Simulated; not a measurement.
**C5H3NS: single points with varied inputs**

How do the results and run time of C5H3NS respond when the settings are drawn wide?

Method: the settings change from run to run; program: unnamed code, Gaussian basis.

## (1) The molecule

An earlier PBE0-D4 in a triple-zeta def2 set relaxation fixed the geometry.

SMILES `N#Cc1cccs1`, 10 atoms, charge 0, spin multiplicity 1.

Atoms are counted from 1 here; the program's logs count them from 0.

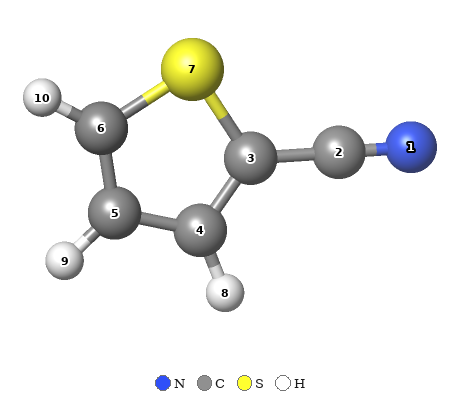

The structure; nitrogen blue, carbon grey, sulfur yellow, hydrogen white; atoms are numbered from 1 in the order of the file.

Geometry (Å):

```
N     1.17731   -3.18421    0.78953
C     0.84887   -2.11660    0.50353
C     0.45210   -0.81043    0.15173
C    -0.77851   -0.23199    0.34278
C    -0.82518    1.09315   -0.13127
C     0.36412    1.49587   -0.67075
S     1.54371    0.27640   -0.60832
H    -1.60405   -0.75364    0.80676
H    -1.70063    1.72536   -0.07693
H     0.60527    2.45489   -1.10406
```

## (2) PBE-QIDH/def2-SVPD

Contents of in.yaml:

```yaml
crystal:
  periodic: [false, false, false]
  atoms:
    - {symbol: N, position_ang: [1.177307, -3.184206, 0.789525]}
    - {symbol: C, position_ang: [0.848870, -2.116605, 0.503531]}
    - {symbol: C, position_ang: [0.452099, -0.810426, 0.151732]}
    - {symbol: C, position_ang: [-0.778513, -0.231986, 0.342778]}
    - {symbol: C, position_ang: [-0.825176, 1.093148, -0.131266]}
    - {symbol: C, position_ang: [0.364117, 1.495870, -0.670750]}
    - {symbol: S, position_ang: [1.543708, 0.276395, -0.608315]}
    - {symbol: H, position_ang: [-1.604050, -0.753641, 0.806757]}
    - {symbol: H, position_ang: [-1.700632, 1.725361, -0.076934]}
    - {symbol: H, position_ang: [0.605269, 2.454889, -1.104057]}
basis:
  gaussian: {orbitals: def2-SVPD}
hamiltonian: {xc: {name: PBE-QIDH}}
output: {forces: true}
```

Started as:

```console
$ dft run in.yaml --threads 4 --pin off --events-out ev --progress --plain --max-ram 10444MiB
```

Log, shortened:

```text
Functional definition: PBE-QIDH
  name "PBE-QIDH"
  cite "Brémond, Sancho-García, Pérez-Jiménez & Adamo, J. Chem. Phys. 141, 031101 (2014) doi:10.1063/1.4890314"
  cite "Perdew, Burke & Ernzerhof, Phys. Rev. Lett. 77, 3865 (1996) doi:10.1103/PhysRevLett.77.3865"
[...]
1691 factors; integrals over basis functions are off by at most 8.3e-4 eV
[...]
mean field -17523.16647025 eV, -643.9644901530 hartree, gradient 5.2e-6 eV, S^2 0.000000; 0 other end points of the search recorded, 0 dependent functions left out
11 core orbitals not correlated: weight in the atoms' cores, before any rotation towards them, 1.000 or more for the frozen orbitals, at most 0.000 for the correlated occupied ones
reference -17523.16648752 eV, -643.9644907877 hartree; 17, 17 occupied and 143, 143 virtual orbitals, 1691 factors
second order -30.20152914 eV of doubles, -0.00000000 eV of singles
[...]
Total energy: -17533.23366390 eV, -644.3344526958 hartree
Atom 0 at     1.177307    -3.184206     0.789525 Å, force     0.321621    -1.020434     0.271160 eV/Å
Atom 1 at     0.848870    -2.116605     0.503531 Å, force    -0.211835     0.648751    -0.170274 eV/Å
Atom 2 at     0.452099    -0.810426     0.151732 Å, force     0.001833     0.118771    -0.043723 eV/Å
Atom 3 at    -0.778513    -0.231986     0.342778 Å, force    -0.127216    -0.029975     0.051817 eV/Å
Atom 4 at    -0.825176     1.093148    -0.131266 Å, force    -0.176079     0.037245     0.045306 eV/Å
Atom 5 at     0.364117     1.495870    -0.670750 Å, force     0.028128     0.132693    -0.058881 eV/Å
Atom 6 at     1.543708     0.276395    -0.608315 Å, force     0.379196    -0.077587    -0.095855 eV/Å
Atom 7 at    -1.604050    -0.753641     0.806757 Å, force    -0.124942    -0.071008     0.067270 eV/Å
Atom 8 at    -1.700632     1.725361    -0.076934 Å, force    -0.123457     0.098938     0.004075 eV/Å
Atom 9 at     0.605269     2.454889    -1.104057 Å, force     0.032752     0.162606    -0.070895 eV/Å
Dipole moment:    -0.356625     0.902735    -0.215982 e Å
```

Run time: 11 s. Hardware: 4 threads of Arm Neoverse V1, shared host; peak memory 0.65 GiB.

Largest force 1.104 eV/Å, dipole 4.78 D.

## (3) HF/cc-pVDZ

Set apart from the defaults: unrestricted orbitals, atoms shaken by 0.15 Å, relativity set to scalar, high accuracy, the search for lower states set to light.

Contents of in.yaml:

```yaml
crystal:
  periodic: [false, false, false]
  atoms:
    - {symbol: N, position_ang: [1.463235, -3.167103, 0.687701]}
    - {symbol: C, position_ang: [0.881954, -2.028459, 0.283714]}
    - {symbol: C, position_ang: [0.328048, -0.939053, 0.062485]}
    - {symbol: C, position_ang: [-0.854075, -0.177420, 0.620355]}
    - {symbol: C, position_ang: [-0.945117, 1.151390, -0.556907]}
    - {symbol: C, position_ang: [0.351731, 1.233955, -0.544684]}
    - {symbol: S, position_ang: [1.504562, 0.083821, -0.425548]}
    - {symbol: H, position_ang: [-1.456825, -0.689110, 0.740316]}
    - {symbol: H, position_ang: [-1.720007, 1.926170, -0.168804]}
    - {symbol: H, position_ang: [0.507262, 2.566675, -1.079438]}
basis:
  gaussian: {orbitals: cc-pVDZ}
magnetization: {spin_polarized: true, initial_magnetization: 0}
hamiltonian: {xc: {name: HF}, pseudopotentials: {relativity: scalar}}
accuracy: high
scf: {lower_state_search: light}
```

The command is unchanged.

Log, shortened:

```text
Functional definition: HF
  name "HF"
  cite "Fock, Z. Phys. 61, 126 (1930) doi:10.1007/BF01340294"
  parent pbe
[...]
2766 factors; integrals over basis functions are off by at most 6.6e-9 eV
[...]
mean field -17516.12935131 eV, -643.7058808016 hartree, gradient 9.6e-8 eV, S^2 1.691422; 6 other end points of the search recorded, 0 dependent functions left out
reference -17516.12935131 eV, -643.7058808016 hartree; 28, 28 occupied and 89, 89 virtual orbitals, 2766 factors
Total energy: -17516.12935131 eV, -643.7058808016 hartree
Relativity: scalar
```

It took 13 s on 4 threads of Arm Neoverse V1, shared host; peak memory 0.63 GiB.

⟨S²⟩ 1.691. The spin excess of 1.69 shows a contaminated determinant.

## (4) RPA/ANO-RCC-VTZP

This run has a grid of angular degree 47, a point charge of 1.00 e beside it.

Contents of in.yaml:

```yaml
crystal:
  periodic: [false, false, false]
  atoms:
    - {symbol: N, position_ang: [1.177307, -3.184206, 0.789525]}
    - {symbol: C, position_ang: [0.848870, -2.116605, 0.503531]}
    - {symbol: C, position_ang: [0.452099, -0.810426, 0.151732]}
    - {symbol: C, position_ang: [-0.778513, -0.231986, 0.342778]}
    - {symbol: C, position_ang: [-0.825176, 1.093148, -0.131266]}
    - {symbol: C, position_ang: [0.364117, 1.495870, -0.670750]}
    - {symbol: S, position_ang: [1.543708, 0.276395, -0.608315]}
    - {symbol: H, position_ang: [-1.604050, -0.753641, 0.806757]}
    - {symbol: H, position_ang: [-1.700632, 1.725361, -0.076934]}
    - {symbol: H, position_ang: [0.605269, 2.454889, -1.104057]}
basis:
  gaussian: {orbitals: ANO-RCC-VTZP, final_grid: {core_spheres: 20, valence_spheres: 16, degree: 47}, point_charges: [{charge: 1.00, position_ang: [5.801, -0.832, -0.699]}]}
hamiltonian: {xc: {name: HF}}
correlation: {method: rpa}
```

The command is unchanged.

Log:

```text
Functional definition: HF
  name "HF"
  cite "Fock, Z. Phys. 61, 126 (1930) doi:10.1007/BF01340294"
  parent pbe
  exchange = exact_x
  correlation = 0
1531 factors; integrals over basis functions are off by at most 1.2e-3 eV
mean field evaluation 1: about -17528.7249 eV, gradient 4.0e1 eV
mean field evaluation 2: about -17528.9539 eV, gradient 4.0e1 eV
mean field evaluation 4: about -17533.3652 eV, gradient 6.9e0 eV
mean field evaluation 8: about -17533.5361 eV, gradient 7.2e-1 eV
mean field evaluation 16: about -17533.5399 eV, gradient 1.3e-6 eV
mean field -17533.53991031 eV, -644.3457070438 hartree, gradient 1.3e-6 eV, S^2 0.000000; 0 other end points of the search recorded, 0 dependent functions left out; unrestricted orbitals would lower it
11 core orbitals not correlated: weight in the atoms' cores, before any rotation towards them, 1.000 or more for the frozen orbitals, at most 0.000 for the correlated occupied ones
reference -17533.53991031 eV, -644.3457070438 hartree; 17, 17 occupied and 228, 228 virtual orbitals, 1531 factors
Total energy: -17568.32717636 eV, -645.6241154914 hartree
Relativity: scalar
```

It took 12 s on 4 threads of Arm Neoverse V1, shared host; peak memory 0.84 GiB.

## (5) wB97X-V/aug-pcseg-2

Set apart from the defaults: atoms shaken by 0.03 Å, finite nuclei.

Contents of in.yaml:

```yaml
crystal:
  periodic: [false, false, false]
  atoms:
    - {symbol: N, position_ang: [1.206341, -3.137629, 0.790109]}
    - {symbol: C, position_ang: [0.830340, -2.114970, 0.490189]}
    - {symbol: C, position_ang: [0.469521, -0.771692, 0.132864]}
    - {symbol: C, position_ang: [-0.743244, -0.218824, 0.330818]}
    - {symbol: C, position_ang: [-0.763251, 1.049668, -0.177195]}
    - {symbol: C, position_ang: [0.346253, 1.504114, -0.675419]}
    - {symbol: S, position_ang: [1.565346, 0.254993, -0.659363]}
    - {symbol: H, position_ang: [-1.603040, -0.744126, 0.784710]}
    - {symbol: H, position_ang: [-1.655103, 1.767897, -0.123350]}
    - {symbol: H, position_ang: [0.564138, 2.435031, -1.155661]}
basis:
  gaussian: {orbitals: aug-pcseg-2, nuclear_model: gaussian}
hamiltonian: {xc: {name: wB97X-V}}
```

Launched as before.

Log, shortened:

```text
Functional definition: wB97X-V
  name "wB97X-V"
  cite "Mardirossian & Head-Gordon, Phys. Chem. Chem. Phys. 16, 9904 (2014) doi:10.1039/C3CP54374A"
  cite "Becke, J. Chem. Phys. 107, 8554 (1997) doi:10.1063/1.475007"
  cite "Vydrov & Van Voorhis, J. Chem. Phys. 133, 244103 (2010) doi:10.1063/1.3521275"
[...]
      + integral(e_c_pw_opposite_spin*poly(b97_u_opposite, cos0, cos1)) + vv10(b, c)
1702 factors; their error is unknown
703 factors; integrals over basis functions are off by at most 3.7e-5 eV
[...]
mean field -17557.00170811 eV, -645.2079122097 hartree, gradient 5.6e-5 eV, S^2 0.000000; 0 other end points of the search recorded, 1 dependent functions left out
reference -17557.00170477 eV, -645.2079120871 hartree; 28, 28 occupied and 366, 366 virtual orbitals, 1702 factors
Total energy: -17557.00170477 eV, -645.2079120871 hartree
```

Run time: 22 s. Hardware: 4 threads of Arm Neoverse V1, shared host; peak memory 1.5 GiB.

## (6) wB97X/def2-mTZVP

Options: high accuracy, the search for lower states set to off.

Contents of in.yaml:

```yaml
crystal:
  periodic: [false, false, false]
  atoms:
    - {symbol: N, position_ang: [1.177307, -3.184206, 0.789525]}
    - {symbol: C, position_ang: [0.848870, -2.116605, 0.503531]}
    - {symbol: C, position_ang: [0.452099, -0.810426, 0.151732]}
    - {symbol: C, position_ang: [-0.778513, -0.231986, 0.342778]}
    - {symbol: C, position_ang: [-0.825176, 1.093148, -0.131266]}
    - {symbol: C, position_ang: [0.364117, 1.495870, -0.670750]}
    - {symbol: S, position_ang: [1.543708, 0.276395, -0.608315]}
    - {symbol: H, position_ang: [-1.604050, -0.753641, 0.806757]}
    - {symbol: H, position_ang: [-1.700632, 1.725361, -0.076934]}
    - {symbol: H, position_ang: [0.605269, 2.454889, -1.104057]}
basis:
  gaussian: {orbitals: def2-mTZVP}
hamiltonian: {xc: {name: wB97X}}
accuracy: high
scf: {lower_state_search: off}
output: {forces: true}
```

Same command.

Log, shortened:

```text
Functional definition: wB97X
  name "wB97X"
  cite "Chai & Head-Gordon, J. Chem. Phys. 128, 084106 (2008) doi:10.1063/1.2834918"
  cite "Becke, J. Chem. Phys. 107, 8554 (1997) doi:10.1063/1.475007"
[...]
  # The coefficients of nought are those of the uniform gas.
[...]
      + exact_x_lr(omega)
[...]
      + integral(e_c_pw_opposite_spin*poly(b97_u_opposite, 1, cos1, cos2, cos3, cos4))
[...]
2958 factors; integrals over basis functions are off by at most 1.8e-8 eV
466 factors; integrals over basis functions are off by at most 2.0e-9 eV
[...]
mean field -17558.13568388 eV, -645.2495850507 hartree, gradient 9.6e-8 eV, S^2 0.000000; 0 other end points of the search recorded, 0 dependent functions left out
[...]
reference -17558.13568073 eV, -645.2495849351 hartree; 28, 28 occupied and 117, 117 virtual orbitals, 2958 factors
Total energy: -17558.13568073 eV, -645.2495849351 hartree
[...]
Atom 1 at     0.848870    -2.116605     0.503531 Å, force     0.134307    -0.566935     0.164472 eV/Å
Atom 2 at     0.452099    -0.810426     0.151732 Å, force    -0.510718     0.343069     0.042089 eV/Å
Atom 3 at    -0.778513    -0.231986     0.342778 Å, force     0.225702    -0.354528     0.055462 eV/Å
Atom 4 at    -0.825176     1.093148    -0.131266 Å, force     0.119707     0.308239    -0.151794 eV/Å
Atom 5 at     0.364117     1.495870    -0.670750 Å, force    -0.430491     0.176571     0.075546 eV/Å
Atom 6 at     1.543708     0.276395    -0.608315 Å, force     0.534630    -0.073418    -0.148484 eV/Å
Atom 7 at    -1.604050    -0.753641     0.806757 Å, force    -0.003254     0.008144    -0.001939 eV/Å
Atom 8 at    -1.700632     1.725361    -0.076934 Å, force     0.011053    -0.004690    -0.001889 eV/Å
Atom 9 at     0.605269     2.454889    -1.104057 Å, force    -0.027691    -0.001935     0.009727 eV/Å
Dipole moment:    -0.359511     0.914892    -0.219523 e Å
Checks for a lower state left out: stability, starts, cluster_reference, orbital_swaps, neighbouring_geometries, increment
```

Wall time 14 s (4 threads of Arm Neoverse V1, shared host); peak memory 0.74 GiB.

Largest force 0.617 eV/Å, dipole 4.84 D.

[end of part 1 of 2]
